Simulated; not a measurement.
# Magnetic state of K2MnF4 from several starts, part 2 of 2

Does K2MnF4 prefer parallel or opposed moments?

Plane-wave spin-polarised DFT; first run at LDA with U = 4 eV on Mn d; each input names its own settings.

So far, largest site moment (μB): step 2 (run 1 (ferro +)) 4.17; step 3 (run 2 (antiferro q=(0,0,1/2) +−)) 4.15.

In doubt: couplings from runs with rigid moments are approximate, which bears on exchange couplings and what follows from them.

## (4) Run 3 (antiferro q=(0,1/2,0) +−)

Level of this step: LDA with U = 4 eV on Mn d; plane-wave spin-polarised DFT, collinear, default PAW files, self-consistent single point.

A self-consistent run from these starting moments shows which magnetic state they lead to.

To compare like with like, the orbital state of the lowest run so far is carried over.

The cell is doubled to 14 atoms to hold this order.

This run holds the same structure in another cell (b 7.227 → 14.453 Å, c 14.453 → 7.227 Å).

input.yaml

```yaml
crystal:
  lattice:
    - [-2.0772624907, 2.0772624907, 6.6026141414]
    - [4.1545249814, -4.1545249814, 13.2052282828]
    - [2.0772624907, 2.0772624907, -6.6026141414]
  atoms:
    - { symbol: K, position: [0.35459956, 0.17729978, 0.0] }
    - { symbol: K, position: [0.35459956, 0.67729978, 0.0] }
    - { symbol: K, position: [0.64540044, 0.32270022, 0.0] }
    - { symbol: K, position: [0.64540044, 0.82270022, 0.0] }
    - { symbol: Mn, position: [0.0, 0.0, 0.0], spin: 4.5 }
    - { symbol: Mn, position: [0.0, 0.5, 0.0], spin: -4.5 }
    - { symbol: F, position: [0.15976346, 0.07988173, 0.0] }
    - { symbol: F, position: [0.15976346, 0.57988173, 0.0] }
    - { symbol: F, position: [0.84023654, 0.42011827, 0.0] }
    - { symbol: F, position: [0.84023654, 0.92011827, 0.0] }
    - { symbol: F, position: [0.5, 0.0, 0.5] }
    - { symbol: F, position: [0.5, 0.5, 0.5] }
    - { symbol: F, position: [0.0, 0.25, 0.5] }
    - { symbol: F, position: [0.0, 0.75, 0.5] }
magnetization:
  spin_polarized: true
kpoints:
  mp_grid: { grid: [8, 4, 8] }
hamiltonian:
  xc: lda
  hubbard:
    occupation_matrices:
      a2_more:
        matrix:
          - [0.9956, 0.0, 0.0, 0.0, 0.0]
          - [0.0, 0.998, 0.0, 0.0, 0.0]
          - [0.0, 0.0, 0.998, 0.0, 0.0]
          - [0.0, 0.0, 0.0, 0.9937, 0.0]
          - [0.0, 0.0, 0.0, 0.0, 0.998]
      a2_less:
        matrix:
          - [0.0919, 0.0, 0.0, 0.0, 0.0]
          - [0.0, 0.0319, 0.0, 0.0, 0.0]
          - [0.0, 0.0, 0.0319, 0.0, 0.0]
          - [0.0, 0.0, 0.0, 0.0914, 0.0]
          - [0.0, 0.0, 0.0, 0.0, 0.0313]
    sites:
      - { site: 4, l: d, u_eff: 4.0, starting_ns: [{ spin: up, occupation_matrix: a2_more }, { spin: down, occupation_matrix: a2_less }] }
      - { site: 5, l: d, u_eff: 4.0, starting_ns: [{ spin: up, occupation_matrix: a2_less }, { spin: down, occupation_matrix: a2_more }] }
    projectors: ortho-atomic
scf:
  occupations: { method: fermi_dirac, width: 0.1 }
  lower_state_search: "off"
checkpoint:
  write: ground.run
  compress: false
  write_wavefunctions: false
  write_every: 100000
```

Launch:

```bash
dft run input.yaml --threads 4 --pin off --max-ram 8192MiB --backend cpu --events-out ev --progress --plain --runs-dir out
```

Numbers of over 12 decimals in the logs are rounded to 6 here.

The log of the run:

```text
[...]
Crystal: 14 atoms, lattice volume = 227.923 Å³
Basis set: ecut = 420 eV, 4419 PW (Γ), FFT grids on a1+a3, a2+2a3, a3
Bands: 80, of which v1, the nominal top of the filled ones, is band 61 counted from 1 (60 counted from 0)
Symmetry: 4 space group operations
[...]
k-points: 78 of 256
[...]
Starting moments: Σ|m| = 9 μB on 2 of 14 sites
[...]
Free energy (F): -20029.453600 eV
[...]
Internal energy: -20029.453599 eV  (E = F + TS)
E sigma→0 (E₀):  -20029.453600 eV
Entropy (-TS):   -0.000000 eV (-0.000 meV/atom)
Fermi energy:    6.260867 eV
[...]
--- Specified on-site occupations, and those of the state reported ---
  electrons in the specified blocks: 10.5234 specified, 10.5175 found
[...]
Occupation matrices written to <dir>
[key lines of the parts left out:]
SCF converged after 16 iterations
Magnetization: 0.0000 μB (61.0000 up, 61.0000 down)
```

Wall time 43 s (4 threads of Arm Neoverse V1, shared host); peak memory 2.1 GiB.

Site moment by atom:

```tsv
atom	site moment (μB)
K1	0.00
K2	0.00
K3	0.00
K4	0.00
Mn5	4.16
Mn6	-4.16
F7	0.03
F8	-0.03
F9	-0.03
F10	0.03
F11	0.06
F12	-0.06
F13	0.00
F14	0.00
```

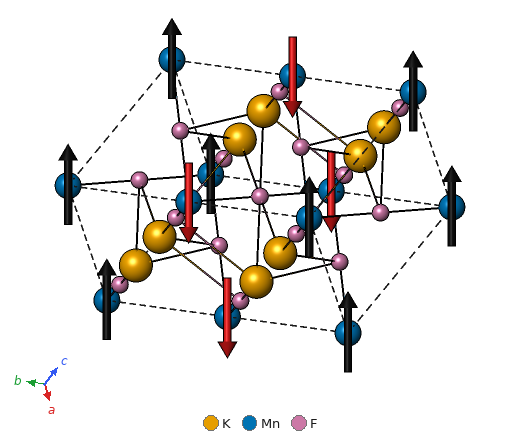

Site moment as arrows, the longest 4.16 μB. Up and down stand for the sign. Arrows give size and sign along the axis of quantisation, drawn up and down the page. The two directions have two colours. Some periodic images of atoms are drawn too.

The run ends antiferromagnetic, with moments up to 4.16 μB, 1.99 meV an atom below the first run in free energy.

## (5) Order 4, typed as ferro +

The density is converged from the given moments; the state reached depends on that start.

The same order again, its shells started from the orbital state of the lowest run.

input.yaml

```yaml
crystal:
  lattice:
    - [-2.0772624907, 2.0772624907, 6.6026141414]
    - [2.0772624907, -2.0772624907, 6.6026141414]
    - [2.0772624907, 2.0772624907, -6.6026141414]
  atoms:
    - { symbol: K, position: [0.35459956, 0.35459956, 0.0] }
    - { symbol: K, position: [0.64540044, 0.64540044, 0.0] }
    - { symbol: Mn, position: [0.0, 0.0, 0.0], spin: 4.5 }
    - { symbol: F, position: [0.15976346, 0.15976346, 0.0] }
    - { symbol: F, position: [0.84023654, 0.84023654, 0.0] }
    - { symbol: F, position: [0.5, 0.0, 0.5] }
    - { symbol: F, position: [0.0, 0.5, 0.5] }
magnetization:
  spin_polarized: true
kpoints:
  mp_grid: { grid: [8, 8, 8] }
hamiltonian:
  xc: lda
  hubbard:
    occupation_matrices:
      a2_more:
        matrix:
          - [0.9956, 0.0, 0.0, 0.0, 0.0]
          - [0.0, 0.998, 0.0, 0.0, 0.0]
          - [0.0, 0.0, 0.998, 0.0, 0.0]
          - [0.0, 0.0, 0.0, 0.9937, 0.0]
          - [0.0, 0.0, 0.0, 0.0, 0.998]
      a2_less:
        matrix:
          - [0.0919, 0.0, 0.0, 0.0, 0.0]
          - [0.0, 0.0319, 0.0, 0.0, 0.0]
          - [0.0, 0.0, 0.0319, 0.0, 0.0]
          - [0.0, 0.0, 0.0, 0.0914, 0.0]
          - [0.0, 0.0, 0.0, 0.0, 0.0313]
    sites:
      - { site: 2, l: d, u_eff: 4.0, starting_ns: [{ spin: up, occupation_matrix: a2_more }, { spin: down, occupation_matrix: a2_less }] }
    projectors: ortho-atomic
scf:
  occupations: { method: fermi_dirac, width: 0.1 }
  lower_state_search: "off"
checkpoint:
  write: ground.run
  compress: false
  write_wavefunctions: false
  write_every: 100000
```

The log of the run:

```text
[...]
Crystal: 7 atoms, lattice volume = 113.962 Å³
Basis set: ecut = 420 eV, 2195 PW (Γ), FFT grids on a1+a3, a2+a3, a3
Bands: 40, of which v1, the nominal top of the filled ones, is band 31 counted from 1 (30 counted from 0)
Symmetry: 16 space group operations
[...]
k-points: 59 of 512
[...]
Starting moments: Σ|m| = 4.5 μB on 1 of 7 sites
[...]
Free energy (F): -10014.712886 eV
[...]
Internal energy: -10014.712885 eV  (E = F + TS)
E sigma→0 (E₀):  -10014.712886 eV
Entropy (-TS):   -0.000000 eV (-0.000 meV/atom)
Fermi energy:    6.357235 eV
[...]
--- Specified on-site occupations, and those of the state reported ---
  electrons in the specified blocks: 5.2617 specified, 5.2540 found
[...]
Occupation matrices written to <dir>
[key lines of the parts left out:]
SCF converged after 15 iterations
Magnetization: 5.0000 μB (33.0000 up, 28.0000 down)
```

Run time: 14 s. Hardware: 4 threads; peak memory 0.67 GiB; 51 s of CPU time.

The run ends ferromagnetic, with moments up to 4.17 μB.

It ends on the same state as the earlier run of this order.

## (6) Energies of the orders

Lowest of the starts tried; no proof of the ground state. Ranking, by row:

```tsv
typed order	final state	order kept	energy over the lowest (meV an atom)	energy (meV a magnetic atom)	largest moment (μB)	net moment (μB a cell)	atoms
antiferro q=(0,0,1/2) +-	antiferromagnetic	yes	0	0	4.15	0	14
antiferro q=(0,1/2,0) +-	antiferromagnetic	yes	1.835	12.84	4.158	0	14
ferro +	ferromagnetic	yes	3.822	26.76	4.167	5	7
```

## (7) Against a Heisenberg model

Couplings from a run on the lowest state (rigid moments), the nearest shells, then any above a tenth of the largest J:

```tsv
pair	distance (Å)	mean J (meV)	range within the shell (meV)
Mn–Mn	4.15	-4.17	0
Mn–Mn	5.88	-0.0544	0
Mn–Mn	7.23	-5.5e-4	0
Mn–Mn	8.31	0.0119	0
Mn–Mn	9.29	6.0e-5	0
Mn–Mn	9.31	-1.1e-4	0
```

With E = −Σ J e·e over ordered pairs, summed pair by pair out to 11.01 Å, the orders cost (meV a magnetic atom):

```tsv
typed order	self-consistent	from the couplings
antiferro q=(0,0,1/2) +-	0.0	0.0
antiferro q=(0,1/2,0) +-	12.8	16.2
ferro +	26.8	33.4
```

## (8) Results

| Item | Value |
| --- | --- |
| lowest state found | antiferromagnetic (typed antiferro q=(0,0,1/2) +−) |
| largest site moment in that state | 4.15 μB |
| net moment a cell in that state | 0 μB |
| next state | antiferromagnetic, 12.8 meV a magnetic atom higher |

In words: Of the runs that finished, the antiferromagnetic state from the start «antiferro q=(0,0,1/2) +−» lies lowest, with moments up to 4.15 μB, 13 meV a magnetic atom below the next, another antiferromagnetic state. The moments on Mn change by no more than 1 % between the orders, so they keep their size. The couplings rank the orders as the self-consistent runs do; the largest miss is 6.60 meV, on an order at 26.8 meV.

What this leaves open: Only 3 distinct collinear end states were compared; further patterns, canted and longer-period orders are not in the ranking. The cell is a computed entry of a database, at its computed volume; whether it is the phase that this substance takes at low temperature was not checked, so the results belong to this structure alone. The program's own search for lower states was off in the run that this rests on.

[Logs and program files are shortened in this print: banners, set-up blocks, solver, clock and traceback lines can be left out without a mark of their own.]

[Logs are printed without paths, hosts, clocks, repeated set-up lines and the standing remarks that a program may print on its own settings, such as how far it seeks lower states.]

[Hosts, paths, dates, database ids (printed as entryN), source tags and the programs' standing remarks are cut or masked in the printed files.]

[Where a cell is said to come from a database of computed structures, the database is the Materials Project.]
